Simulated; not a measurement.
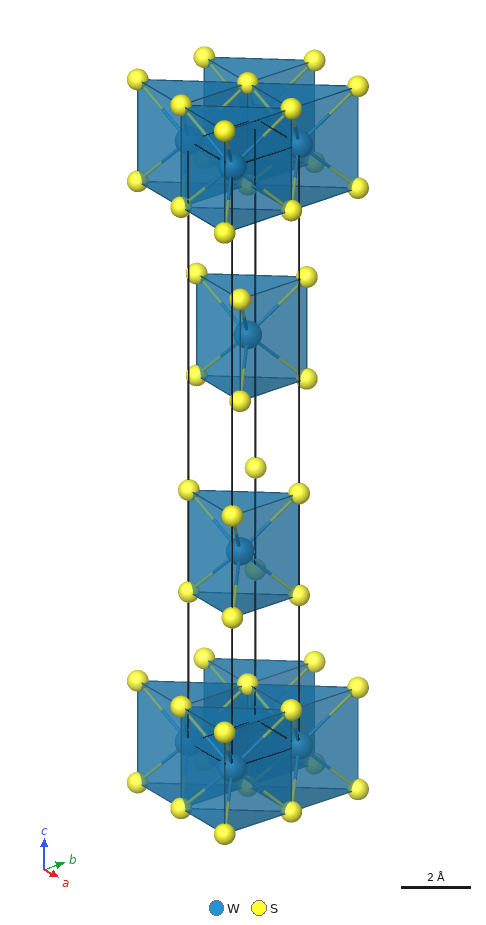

We look at a polyhedral model of the crystal slightly off an axis. The frame is the conventional unit cell; atoms at its boundary are shown with their periodic copies. Some neighbours outside the box are added.

WS2, space group R3m (No. 160), a = 3.25 Å, b = 3.25 Å, c = 18.21 Å, α = 90.00°, β = 90.00°, γ = 120.00°.

Computational set-up: unnamed code, DFT PBEsol, scalar-relativistic, plane waves, PAW, a 420 eV plane-wave basis, k-points about 0.19 Å⁻¹ apart, Gaussian smearing of 0.05 eV, no spin polarisation.

Does it come out as a metal, or with a gap?

A semiconductor at this level, with a gap of 0.60 eV on the k-mesh (the true edges may lie between mesh points, so the gap can be somewhat smaller).

What is the pressure at this volume?

The computed pressure is -6.8 GPa (stretched: it would shrink). The stress isn't hydrostatic: its largest component is 9.5 GPa.

The structure comes from a structure as deposited in the Crystallography Open Database. The cell was then strained or its atoms displaced on purpose. The program was used for an electronic-structure calculation on it.

At this level of theory the run's own cell isn't at rest (stretched, at -7 GPa), so its distances can differ from those at equilibrium, the more so the softer the solid.

Timing: the PBEsol single point behind this (3 atoms in its input) took 19 s (wall time) on one thread of Arm Neoverse V1, with a peak memory of 0.46 GiB. Command: `dft run input.yaml --threads 1 --pin off --max-ram 2560MiB --backend cpu --events-out ev --progress --plain --runs-dir out`. The host was shared, so the time is rough. The program was a development build.
